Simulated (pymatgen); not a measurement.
# Powder pattern of BeAu

BeAu is cubic, space group P2₁3 (No. 198). This is a computed pattern, not a measured one: kinematic X-ray intensities for Mo Kα radiation (0.7107 Å) from 1° to 30°, with B factors of 0.6 to 1.2 Å² and neutral spherical atoms. Lines under 0.5 % of the strongest are left out. Each line is drawn as a peak 0.08° wide.

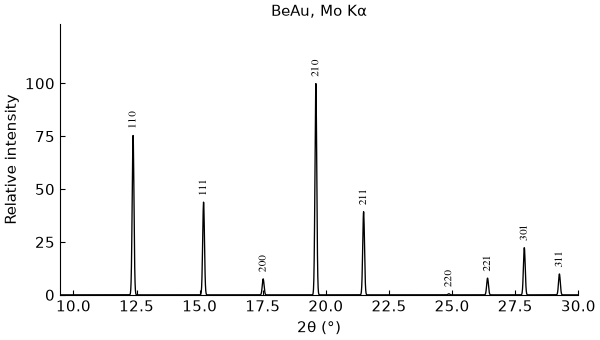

## Exercises

1. What d belongs to the highest line, at 2θ = 19.60°?
2. Where would the line at 12.36° stand with Cu Kα radiation (1.54184 Å)?
3. The line at 12.36° is (110). How long is the edge of the cubic cell?

## Answers

1. d = λ / (2 sin θ) = 0.7107 / (2 × sin 9.800°) = 2.088 Å; the planes are (210).
2. The spacing stays at 3.301 Å, so sin θ = 1.54184 / (2 × 3.301) = 0.2335 and 2θ = 27.0°.
3. a = d√2 = 3.301 × 1.414 = 4.67 Å.

Measured cost: 1.3 s on 1 thread of Arm Neoverse V2, shared host (pymatgen, X-ray powder pattern, BeAu).
